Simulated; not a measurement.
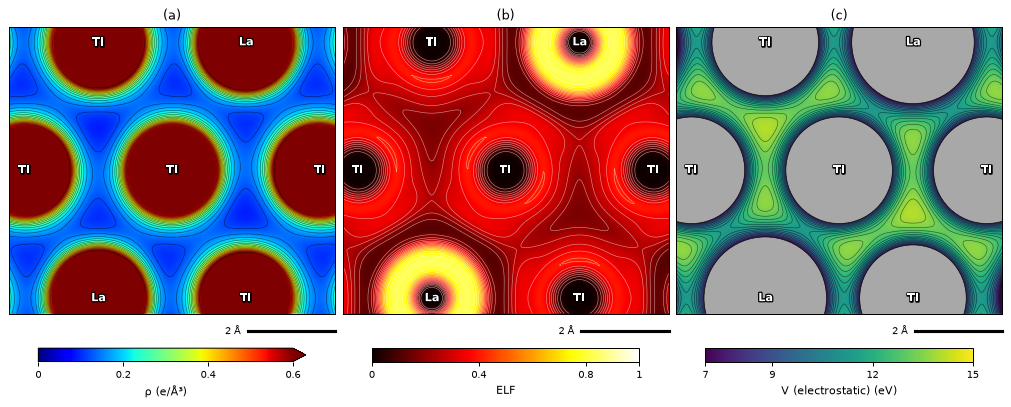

Figure 1: LaTl3. (a) valence electron density; (b) ELF; (c) electrostatic potential energy of an electron on the (001) plane of the conventional cell. Grey discs cover the atomic cores in the potential map.

Space group R-3m; changed on purpose from its base cell (equal xy, yz and zx shear strains of +1 %, PAW files).

These are results of DFT, PBEsol, PAW with the program's default frozen-core files, scalar-relativistic, not measurements.

```yaml
crystal:
  lattice:
    - [4.77501, -4.77501, 0.00000]
    - [0.00000, 4.77501, -4.77501]
    - [4.84699, 4.84699, 4.84699]
  atoms:
    - { symbol: La, position: [0.00000, 0.00000, 0.00000] }
    - { symbol: La, position: [0.66667, 0.33333, 0.33333] }
    - { symbol: La, position: [0.33333, 0.66667, 0.66667] }
    - { symbol: Tl, position: [0.00000, 0.50000, 0.00000] }
    - { symbol: Tl, position: [0.66667, 0.83333, 0.33333] }
    - { symbol: Tl, position: [0.33333, 0.16667, 0.66667] }
    - { symbol: Tl, position: [0.50000, 0.50000, 0.00000] }
    - { symbol: Tl, position: [0.16667, 0.83333, 0.33333] }
    - { symbol: Tl, position: [0.83333, 0.16667, 0.66667] }
    - { symbol: Tl, position: [0.50000, 0.00000, 0.00000] }
    - { symbol: Tl, position: [0.16667, 0.33333, 0.33333] }
    - { symbol: Tl, position: [0.83333, 0.66667, 0.66667] }
```

What do the fields say about this system?

The plane passes through La and Tl nuclei. La–Tl (3.38 Å): ρ at the midpoint is about 0.14 e/Å³; the ELF is about 0.15 at the midpoint (no localised pair shows between them). Tl–Tl (3.38 Å): ρ is about 0.14 e/Å³ halfway; the ELF is about 0.20 at the midpoint (no localised pair shows between them). Between the atoms the lowest density in this plane is 0.09 e/Å³. The features right at La lie inside the PAW spheres, where the map follows smoothed inner orbitals and isn't to be read closely. Outside the cores the potential energy rises away from the atoms and is highest about 1.9 Å from the nearest atoms; its zero is arbitrary.

Time and hardware: the run behind this (4 atoms in its input) took 17 s of wall time on one thread of Arm Neoverse V2, with a peak memory of 0.55 GiB. Launch command: `dft run input.yaml --threads 1 --pin off --max-ram 4096MiB --backend cpu --events-out ev --progress --plain --runs-dir out`. The host was shared, and the program was a development build.
